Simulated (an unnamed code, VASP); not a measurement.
# Cross-check of Li2O between VASP and the unnamed code

Aim: how closely do two programs agree when they are given the same cell, functional and k mesh?

Program: the unnamed code. Level of theory: plane waves, with VASP 6.6.1 beside it; band structure at LDA, band structure at PBE and single point at LDA. Results are calculated unless marked as measured.

### 1. The starting structure

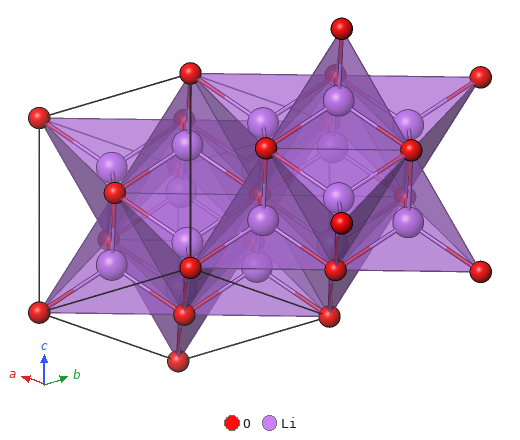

The starting structure, seen from a free direction (oxygen red, lithium purple). 1×2×1 cells are drawn. This picture shows the conventional cell, with its axes. Some periodic images of atoms are drawn too.

As a file:

```
O Li
1.0
     0.00000    2.31000    2.31000
     2.31000    0.00000    2.31000
     2.31000    2.31000    0.00000
O Li
1 2
Direct
  0.00000 0.00000 0.00000
  0.75000 0.75000 0.75000
  0.25000 0.25000 0.25000
```

### 2. VASP: band structure, LDA

Levels along a path test the potential and the projectors away from the mesh points.

Lines of VASP's logs that name or quote its potential files are left out.

File INCAR:

```
SYSTEM = Li2O
PREC = Accurate
ENCUT = 580
EDIFF = 1E-06
NELM = 100
ISMEAR = 0
SIGMA = 0.03
LREAL = .FALSE.
ALGO = Normal
GGA = CA
NBANDS = 19
LORBIT = 11
LWAVE = .FALSE.
LCHARG = .FALSE.
KPAR = 4
LASPH = .TRUE.
```

File POSCAR:

```
Li2O
1.0
    0.0000000000      2.3100000000      2.3100000000
    2.3100000000      0.0000000000      2.3100000000
    2.3100000000      2.3100000000      0.0000000000
O Li
1 2
Direct
    0.0000000000      0.0000000000      0.0000000000
    0.7500000000      0.7500000000      0.7500000000
    0.2500000000      0.2500000000      0.2500000000
```

File KPOINTS:

```
Automatic mesh
0
Gamma
8 8 8
0 0 0
```

File KPOINTS_OPT:

```
Line mode
10
Line-mode
Reciprocal
  0.00000000   0.00000000   0.00000000 GAMMA
  0.50000000   0.00000000   0.50000000 X

  0.50000000   0.00000000   0.50000000 X
  0.50000000   0.25000000   0.75000000 W

  0.50000000   0.25000000   0.75000000 W
  0.37500000   0.37500000   0.75000000 K

  0.37500000   0.37500000   0.75000000 K
  0.00000000   0.00000000   0.00000000 GAMMA

  0.00000000   0.00000000   0.00000000 GAMMA
  0.50000000   0.50000000   0.50000000 L

  0.50000000   0.50000000   0.50000000 L
  0.62500000   0.25000000   0.62500000 U

  0.62500000   0.25000000   0.62500000 U
  0.50000000   0.25000000   0.75000000 W

  0.50000000   0.25000000   0.75000000 W
  0.50000000   0.50000000   0.50000000 L

  0.50000000   0.50000000   0.50000000 L
  0.37500000   0.37500000   0.75000000 K

  0.62500000   0.25000000   0.62500000 U
  0.50000000   0.00000000   0.50000000 X
```

The projector-augmented-wave data sets are O and Li_sv (LDA family, release 64).

Started as:

```sh
mpirun -np 4 vasp_std
```

Numbers of over 12 decimals in the logs are rounded to 6 here.

Log:

```text
[banner, memory and clock lines left out]
running    4 mpi-ranks, on    1 nodes
 distrk:  each k-point on    1 cores,    4 groups
 distr:  one band on    1 cores,    1 groups

 POSCAR found type information on POSCAR O Li
 POSCAR found :  2 types and       3 ions
 LDA part: xc-table for (Slater(with rela. corr.)+CA(PZ))
 , standard interpolation
 POSCAR, INCAR and KPOINTS ok, starting setup
 FFT: planning ... GRIDC
 FFT: planning ... GRID_SOFT
 FFT: planning ... GRID
 WAVECAR not read
 entering main loop
       N       E                     dE             d eps       ncg     rms          rms(c)
DAV:   1     0.545921752377E+02    0.54592E+02   -0.55827E+03  1102   0.725E+02
DAV:   2    -0.122960779111E+02   -0.66888E+02   -0.63565E+02  1372   0.192E+02
DAV:   3    -0.173121681186E+02   -0.50161E+01   -0.49396E+01  1720   0.385E+01
DAV:   4    -0.174459128219E+02   -0.13374E+00   -0.13366E+00  1329   0.664E+00
DAV:   5    -0.174469318516E+02   -0.10190E-02   -0.10190E-02  1370   0.513E-01    0.722E+00
DAV:   6    -0.158056408086E+02    0.16413E+01   -0.65083E+00  1215   0.102E+01    0.288E+00
DAV:   7    -0.157398729297E+02    0.65768E-01   -0.18345E-01  1340   0.210E+00    0.145E+00
DAV:   8    -0.157129340056E+02    0.26939E-01   -0.89692E-02  1418   0.177E+00    0.495E-01
DAV:   9    -0.157102044227E+02    0.27296E-02   -0.37979E-03  1337   0.414E-01    0.171E-01
DAV:  10    -0.157100436035E+02    0.16082E-03   -0.56583E-04  1393   0.162E-01    0.353E-02
DAV:  11    -0.157100246950E+02    0.18909E-04   -0.60425E-05  1313   0.544E-02    0.931E-03
DAV:  12    -0.157100263983E+02   -0.17033E-05   -0.65423E-06  1776   0.174E-02    0.122E-02
DAV:  13    -0.157100247300E+02    0.16683E-05   -0.42486E-06  1213   0.134E-02    0.134E-03
DAV:  14    -0.157100247270E+02    0.30235E-08   -0.12109E-07   692   0.232E-03
   1 F= -.15710025E+02 E0= -.15710025E+02  d E =-.489318E-17
 Start KPOINTS_OPT (optional k-point list driver)
k-point batch [1-29\100]
       N       E                     dE             ncg
DAV:   1    -0.359625959229E+04   -0.17318E+05     1110
DAV:   2    -0.538049464414E+04   -0.17842E+04     1425
DAV:   3    -0.552511012814E+04   -0.14462E+03     1684
DAV:   4    -0.552873442428E+04   -0.36243E+01     1326
DAV:   5    -0.552877410947E+04   -0.39685E-01     1399
DAV:   6    -0.552877466394E+04   -0.55447E-03     1321
DAV:   7    -0.552877467030E+04   -0.63633E-05     1237
DAV:   8    -0.552877467042E+04   -0.11497E-06      866
[...]
k-point batch [88-100\100]
       N       E                     dE             ncg
DAV:   1     0.671969280062E+04   -0.94472E+04      494
DAV:   2     0.593718560231E+04   -0.78251E+03      655
DAV:   3     0.586861630709E+04   -0.68569E+02      760
DAV:   4     0.586713357764E+04   -0.14827E+01      593
DAV:   5     0.586711666640E+04   -0.16911E-01      614
DAV:   6     0.586711641908E+04   -0.24732E-03      617
DAV:   7     0.586711641540E+04   -0.36868E-05      590
DAV:   8     0.586711641533E+04   -0.64854E-07      395
```

Hardware: 4 MPI ranks of AMD EPYC 7R43 (Zen 3), shared host.

From OUTCAR (step 2):

```text
ion  position               nearest neighbor table
   1  0.000  0.000  0.000-   2 2.00   2 2.00   2 2.00   2 2.00   3 2.00   3 2.00   3 2.00   3 2.00

  LATTYP: Found a face centered cubic cell.
 ALAT       =     4.6200000000

 Subroutine GETGRP returns: Found 48 space group operations
 (whereof 48 operations were pure point group operations)

The static configuration has the point symmetry O_h .

 Found     29 irreducible k-points:

   k-points           NKPTS =     29   k-points in BZ     NKDIM =     29   number of bands    NBANDS=     19

   dimension x,y,z NGX =    28 NGY =   28 NGZ =   28
   dimension x,y,z NGXF=    56 NGYF=   56 NGZF=   56

   ENCUT  =  580.0 eV  42.63 Ry    6.53 a.u.   6.42  6.42  6.42*2*pi/ulx,y,z

   NELECT =      12.0000    total number of electrons

 k-points in reciprocal lattice and weights: Automatic mesh
   0.00000000  0.00000000  0.00000000       0.002
   0.12500000  0.00000000  0.00000000       0.016
   0.25000000  0.00000000  0.00000000       0.016
   0.37500000  0.00000000  0.00000000       0.016
   0.50000000  0.00000000  0.00000000       0.008
   0.12500000  0.12500000  0.00000000       0.012
   0.25000000  0.12500000  0.00000000       0.047
   0.37500000  0.12500000  0.00000000       0.047
   0.50000000  0.12500000  0.00000000       0.047
[...]
-0.37500000  0.50000000  0.12500000       0.023
  -0.25000000  0.50000000  0.25000000       0.012

 average (electrostatic) potential at core
       1 -72.1056       2 -63.3327       3 -63.3327

 E-fermi :   1.3112

 k-point     1 :       0.0000    0.0000    0.0000
  band No.  band energies     occupation
    ...
      2     -40.3790      2.00000
      3     -13.9582      2.00000
      4       1.1452      2.00000
      5       1.1452      2.00000
      6       1.1452      2.00000
      7       6.3987      0.00000
      8      12.7281      0.00000
      9      12.7281      0.00000
     10      12.7281      0.00000
     11      19.8627      0.00000
    ...

 k-point     2 :       0.1250    0.0000    0.0000
  band No.  band energies     occupation
    ...
      2     -40.3915      2.00000
      3     -13.9288      2.00000
      4       0.6286      2.00000
      5       1.0701      2.00000
      6       1.0701      2.00000
      7       6.8005      0.00000
      8      12.7725      0.00000
      9      12.9476      0.00000
     10      12.9476      0.00000
     11      18.5283      0.00000
    ...

 k-point     3 :       0.2500    0.0000    0.0000
  band No.  band energies     occupation
    ...
      2     -40.4263      2.00000
      3     -13.8540      2.00000
      4      -0.4258      2.00000
      5       0.9003      2.00000
      6       0.9003      2.00000
      7       7.7671      0.00000
      8      12.6138      0.00000
      9      13.2253      0.00000
     10      13.2253      0.00000
     11      17.6517      0.00000
    ...

  Total       -1.0522125     -1.0522125     -1.0522125     -0.0000000     -0.0000000     -0.0000000
  in kB      -68.3829900    -68.3829900    -68.3829900     -0.0000000     -0.0000000     -0.0000000
  external PRESSURE =     -68.3829900 kB  Pullay stress =       0.0000000 kB

  energy-cutoff  :      580.00
  volume of cell :       24.65
      direct lattice vectors                 reciprocal lattice vectors
     0.000000000  2.310000000  2.310000000    -0.216450216  0.216450216  0.216450216
     2.310000000  0.000000000  2.310000000     0.216450216 -0.216450216  0.216450216
     2.310000000  2.310000000  0.000000000     0.216450216  0.216450216 -0.216450216

 POSITION                                       TOTAL-FORCE (eV/Angst)
 -----------------------------------------------------------------------------------
      0.00000      0.00000      0.00000        -0.000000      0.000000     -0.000000
      3.46500      3.46500      3.46500        -0.000000     -0.000000     -0.000000
      1.15500      1.15500      1.15500         0.000000     -0.000000      0.000000
 -----------------------------------------------------------------------------------
    total drift:                                0.000000      0.000000      0.000000

  FREE ENERGIE OF THE ION-ELECTRON SYSTEM (eV)
  ---------------------------------------------------
  free  energy   TOTEN  =       -15.7100247270 eV

  energy  without entropy=      -15.7100247270  energy(sigma->0) =      -15.71002473

 total charge
# of ion       s       p       d       tot
------------------------------------------
    1        1.520   3.477   0.000   4.996
    2        2.035   0.106   0.000   2.141
    3        2.035   0.106   0.000   2.141
--------------------------------------------------
tot          5.589   3.689   0.000   9.278

[... 3 further parts left out ...]
```

The run ends at a pressure of -6.84 GPa.

### 3. The unnamed code: band structure, LDA

The unnamed code runs on its default PAW (the set named soft_2) files.

The same cell, functional (in two slightly different forms), mesh and smearing now go to the unnamed code, which takes its cutoff from its data sets.

File input.yaml:

```yaml
crystal:
  lattice:
    - [0.0, 2.31, 2.31]
    - [2.31, 0.0, 2.31]
    - [2.31, 2.31, 0.0]
  atoms:
    - { symbol: O, position: [0.0, 0.0, 0.0] }
    - { symbol: Li, position: [0.75, 0.75, 0.75] }
    - { symbol: Li, position: [0.25, 0.25, 0.25] }
hamiltonian:
  xc: lda
  pseudopotentials: { kind: paw }
kpoints:
  mp_grid: { grid: [8, 8, 8] }
  band_path:
    path:
      - [0.0, 0.0, 0.0]
      - [0.16667, 0.0, 0.16667]
      - [0.33333, 0.0, 0.33333]
      - [0.5, 0.0, 0.5]
      - [0.5, 0.08333, 0.58333]
      - [0.5, 0.19444, 0.69444]
      - [0.5, 0.25, 0.75]
      - [0.45833, 0.29167, 0.75]
      - [0.40278, 0.34722, 0.75]
      - [0.375, 0.375, 0.75]
      - [0.20833, 0.20833, 0.41667]
      - [0.08333, 0.08333, 0.16667]
      - [0.0, 0.0, 0.0]
      - [0.22222, 0.22222, 0.22222]
      - [0.38889, 0.38889, 0.38889]
      - [0.51389, 0.47222, 0.51389]
      - [0.55556, 0.38889, 0.55556]
      - [0.61111, 0.27778, 0.61111]
      - [0.61111, 0.25, 0.63889]
      - [0.56944, 0.25, 0.68056]
      - [0.51389, 0.25, 0.73611]
      - [0.5, 0.27778, 0.72222]
      - [0.5, 0.38889, 0.61111]
      - [0.5, 0.47222, 0.52778]
      - [0.48611, 0.48611, 0.52778]
      - [0.43056, 0.43056, 0.63889]
      - [0.38889, 0.38889, 0.72222]
      - [0.59722, 0.19444, 0.59722]
      - [0.55556, 0.11111, 0.55556]
      - [0.5, 0.0, 0.5]
    npoints: 1
scf:
  occupations: { method: gaussian, width: 0.03 }
  n_extra_bands: 7
output:
  forces: true
  stress: true
  eigenvalues: true
```

Started as:

```sh
dft run input.yaml --threads 2 --pin off --max-ram 4608MiB --backend cpu --events-out ev --progress --plain --runs-dir out
```

Log:

```text
scf.n_extra_bands = 7 over 6 filled bands (N_el = 12.0): the run solves 13 bands
Engine: dft, aarch64-unknown-linux-gnu
Pseudopotentials: kind: paw
Pseudopotential: O, paw, valence charge 6, recommended cutoff 420 eV (normal), O.paw
Pseudopotential: Li, paw, valence charge 3, recommended cutoff 420 eV (normal), Li.paw
Functional definition: SPW92
  exchange = slater_x
  correlation = pw_c
Crystal: 3 atoms, lattice volume = 24.653 Å³
Basis set: ecut = 420 eV, 531 PW (Γ)
Bands: 13, of which v1, the nominal top of the filled ones, is band 6 counted from 1 (5 counted from 0)
Symmetry: 48 space group operations
Space group: Fm-3m (ITA 225), of the structure as read, at distance tolerance 2.9e-5 Å
k-points: 29 of 512
Non-local potential: O, projectors of the file, l = 0: 2, l = 1: 2, l = 2: 1
Non-local potential: Li, projectors of the file, l = 0: 3, l = 1: 2, l = 2: 1
PAW form: soft (Blöchl's): semilocal exchange-correlation on the pseudo side does not see the compensation charge
PAW frozen core: O, regenerated for the run's functional, and the local potential with it (the file was generated under x = pbe(κ = 0.804, μ = 0.219515), c = pbe(β = 0.066725))
PAW one-centre angular grid: O, 110 points (default); XC on 64 Gauss nodes
PAW one-centre angular grid: Li, 110 points (default); XC on 64 Gauss nodes
Initial density: superposition of atomic densities (neutral atoms: chi_scale 0, normalization atom), corrected by the library's trained network
Initial wavefunctions: pseudopotential atomic-orbital guess
Functional: x = slater, c = lda
SCF iter   1: F=—  HF=-961.901958 eV  |F-HF|=—  |Δ(HF+E_count)|=         —  Δρ=1.60e-2  dr2=5.54e-2  ethr=1.77e-3  ⟨swp⟩=4.3  Hψ=1883  notcnv=0  defer=3
preconditioner: auto → none  [insulator: Δε(μ)=4.573 eV  Ē_g=18.884 eV  σ=0.030 eV  W_gap=1.00  n_scr=8 (ndim 8)  ℏωp=21.2 eV  f_vac=0.000  D(μ)=0.00/eV (n_scr^D=0)  ε∞_Penn≈2.3]
SCF iter   2: F=—  HF=-961.881151 eV  |F-HF|=—  |Δ(HF+E_count)|=   2.08e-2  Δρ=5.89e-3  dr2=8.38e-3  ethr=4.62e-4  ⟨swp⟩=2.0  Hψ=728  notcnv=0  defer=49
SCF iter   3: F=—  HF=-961.877491 eV  |F-HF|=—  |Δ(HF+E_count)|=   3.66e-3  Δρ=6.02e-4  dr2=5.48e-5  ethr=6.98e-5  ⟨swp⟩=3.0  Hψ=622  notcnv=0  defer=55
SCF iter   4: F=—  HF=-961.877477 eV  |F-HF|=—  |Δ(HF+E_count)|=   1.42e-5  Δρ=3.58e-5  dr2=2.34e-7  ethr=4.56e-7  ⟨swp⟩=1.2  Hψ=342  notcnv=0  defer=55
iter 5 did not close the SCF: its close was put off for the readings that it lacked (scf_convergence_deferred on its scf_iter line)
SCF iter   5: F=-961.877477 eV  HF=-961.877477 eV  |F-HF|=4.00e-9  |Δ(HF+E_count)|=   1.06e-8  Δρ=8.65e-6  dr2=8.10e-9  ethr=1.95e-9  ⟨swp⟩=2.2  Hψ=425  notcnv=0  defer=55
SCF iter   6: F=-961.877477 eV  HF=-961.877477 eV  |F-HF|=1.72e-11  |Δ(HF+E_count)|=  1.93e-10  Δρ=5.49e-7  dr2=5.45e-11  ethr=6.75e-11  ⟨swp⟩=5.0  Hψ=1434  notcnv=0
SCF 1 converged in 6 iterations: F = -961.877477 eV  dr2 = 5.45e-11
  greatest PAW one-centre occupation: 1.000 electrons in one spin orbital (limit 2), on the Li atom at site 2 (counted from 0), in its partial waves of l = 0
NSCF: frozen V_eff on 30 k-points
SCF converged after 6 iterations
Free energy (F): -961.877477 eV
Harris-Foulkes:  -961.877477 eV  (|F-HF|=1.72e-11)
Internal energy: -961.877477 eV  (E = F + TS)
E sigma→0 (E₀):  -961.877477 eV
Fermi energy:    4.955422 eV
--- Per-component energies (eV) ---
  E_band       = -173.262842
  E_kinetic    = 220.981099
  E_local      = -566.556540  (includes V_loc(G=0)·N_el)
  E_nonlocal   = -15.766324
  E_hartree    = 185.649992
  E_xc         = -95.644215
  E_vxc        = -123.427796  (∫ρ·V_xc dr)
  E_paw        = -184.258011  (= ΣΔE_a)
  E_vpaw       = -59.796039  (= ΣTr[D̂ρ^β])
  E_aug_tail   = 0.002667  (compensation charges beyond the density's cutoff)
  E_ewald      = -506.383066
  E_core_change = 0.096921  (= ΣΔE_core)
  E_smearing   = -0.000000  (= −TS)
  E_closure    = -0.000000  (closes the sum)
  Σ components = -961.877477   (vs F -961.877477, Δ=0.00e0)
--- Forces (eV/Å), atoms counted from 1 ---
  atom   1  O     -0.00000000     0.00000000     0.00000000
  atom   2  Li    -0.00000000    -0.00000000     0.00000000
  atom   3  Li    -0.00000000     0.00000000     0.00000000
  max |Σ_I F_I| component: 4.63e-17 eV/Å
--- Stress (GPa, compression-positive) ---
       -6.631745      -0.000000      -0.000000
        0.000000      -6.631745       0.000000
       -0.000000      -0.000000      -6.631745
  P = ⅓ Tr σ = -6.6317 GPa (-66.317 kbar)
--- Band table (eV; the first three rows and the last of 29) ---
  k-point 0: bands = [... 2 lower, -12.5575, 2.5497, 2.5497, 2.5497, 7.7907, 14.1535, 14.1535, 14.1535, ... 3 higher]
  k-point 1: bands = [... 2 lower, -12.5288, 2.0345, 2.4763, 2.4763, 8.1948, 14.1941, 14.3722, 14.3722, ... 3 higher]
  k-point 2: bands = [... 2 lower, -12.4557, 0.9816, 2.3070, 2.3070, 9.1651, 14.0270, 14.6491, 14.6491, ... 3 higher]
  k-point 28: bands = [... 2 lower, -12.2873, 0.6707, 1.0463, 1.0463, 9.5860, 12.7317, 16.4400, 16.4400, ... 3 higher]
```

Wall time 1.1 s (2 threads of Arm Neoverse N1, shared host); peak memory 0.25 GiB.

In the SCF lines HF is the Harris–Foulkes energy and dr2 the Hartree energy of the density residual, in eV; the loop may stop once dr2 is under the threshold and the program's other checks hold. Hψ counts applications of the Hamiltonian.

### 4. Side by side

Known differences besides the PAW data sets themselves: the two LDA forms differ slightly; the cutoff is 420 eV in the unnamed code and 580 eV in VASP; the unnamed code makes its cores anew for this functional, VASP keeps those of its LDA data sets. Total energies have different zeros and are not compared.

Both answers:

| quantity | unnamed code | VASP | difference |
| --- | --- | --- | --- |
| pressure (GPa) | -6.63 | -6.84 | +0.21 |
| gap over the path points (eV) | 4.811 | 4.795 | +0.016 |

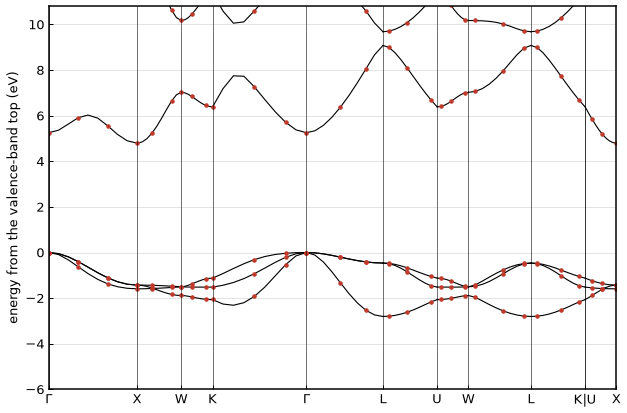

Bands from VASP (lines) and levels from the unnamed code (dots). Dots without a line are higher empty bands that the VASP plot leaves out.

Levels at points of the path, from each program's valence-band top (eV; 3 filled, then empty):

| k (reciprocal lattice) | unnamed code | VASP |
| --- | --- | --- |
| 0.000 0.000 0.000 | 0.00 0.00 0.00 5.24 11.60 11.60 | 0.00 0.00 0.00 5.25 11.58 11.58 |
| 0.167 0.000 0.167 | -0.62 -0.40 -0.40 5.90 11.89 11.89 | -0.62 -0.40 -0.40 5.91 11.88 11.88 |
| 0.333 0.000 0.333 | -1.37 -1.10 -1.10 5.57 12.71 12.71 | -1.37 -1.11 -1.11 5.56 12.70 12.70 |
| 0.500 0.000 0.500 | -1.59 -1.42 -1.42 4.81 13.25 13.25 | -1.59 -1.43 -1.43 4.79 13.24 13.24 |
| 0.500 0.083 0.583 | -1.58 -1.55 -1.43 5.24 12.55 13.34 | -1.58 -1.55 -1.44 5.23 12.54 13.33 |
| 0.500 0.194 0.694 | -1.83 -1.53 -1.48 6.65 10.64 13.67 | -1.84 -1.53 -1.48 6.64 10.64 13.67 |
| 0.500 0.250 0.750 | -1.88 -1.50 -1.50 7.04 10.18 13.89 | -1.89 -1.50 -1.50 7.02 10.17 13.89 |
| 0.458 0.292 0.750 | -1.94 -1.52 -1.38 6.86 10.45 13.65 | -1.95 -1.52 -1.38 6.84 10.45 13.65 |
| 0.403 0.347 0.750 | -2.05 -1.52 -1.16 6.46 11.21 13.16 | -2.05 -1.52 -1.16 6.45 11.21 13.15 |
| 0.375 0.375 0.750 | -2.06 -1.52 -1.12 6.40 11.39 13.03 | -2.07 -1.52 -1.12 6.39 11.39 13.02 |

Among the levels compared (up to four filled and three empty ones at each point), filled levels agree within 7 meV and empty ones within 21 meV. The unnamed code's pressure holds a Pulay correction of 0.69 GPa; VASP's holds none.

### 5. Looking for the cause

An all-electron run, which needs no data sets, serves as referee.

| run | difference in gap over the path points (eV) |
| --- | --- |
| as above | 0.016 |
| unnamed code's all-electron LAPW method | 0.014 |

The further unnamed-code run took 5.6 s on 2 threads of Arm Neoverse N1, shared host.

### 6. The unnamed code: band structure, PBE

Levels along a path test the potential and the projectors away from the mesh points.

Edit input.yaml of step 3 so:

```diff
@@ -10,3 +10,3 @@
 hamiltonian:
-  xc: lda
+  xc: pbe
   pseudopotentials: { kind: paw }
```

Log:

```text
[...]
Crystal: 3 atoms, lattice volume = 24.653 Å³
Basis set: ecut = 420 eV, 531 PW (Γ), exchange–correlation on 48×48×48 points (8 copies of the dense FFT grid, shifted against one another)
Bands: 13, of which v1, the nominal top of the filled ones, is band 6 counted from 1 (5 counted from 0)
Symmetry: 48 space group operations
[...]
k-points: 29 of 512
[...]
k-point 0: bands = [... 2 lower, -12.5132, 2.9282, 2.9282, 2.9282, 8.1925, 14.8707, 14.8707, 14.8707, ... 3 higher]
  k-point 1: bands = [... 2 lower, -12.4834, 2.4184, 2.8572, 2.8572, 8.6109, 14.8871, 15.0855, 15.0855, ... 3 higher]
  k-point 2: bands = [... 2 lower, -12.4077, 1.3785, 2.6938, 2.6938, 9.6114, 14.6575, 15.3451, 15.3451, ... 3 higher]
  k-point 28: bands = [... 2 lower, -12.2324, 1.1118, 1.4417, 1.4417, 10.1097, 13.3567, 17.0325, 17.0325, ... 3 higher]
[key lines of the parts left out:]
SCF converged after 6 iterations
Free energy (F): -979.862693 eV
Fermi energy:    5.423962 eV
P = ⅓ Tr σ = 0.3187 GPa (3.187 kbar)
```

Wall time 1.2 s (2 threads); peak memory 0.26 GiB; 1.9 s of CPU time.

(Continued in part 2 of 2.)

[Lines on the potential files, build, host, timing and source positions are cut from VASP's logs without a mark.]

[Logs are printed without paths, hosts, clocks, repeated set-up lines and the standing remarks that a program may print on its own settings, such as how far it seeks lower states.]

[Hosts, paths, dates, database ids (printed as entryN), source tags and the programs' standing remarks are cut or masked in the printed files.]
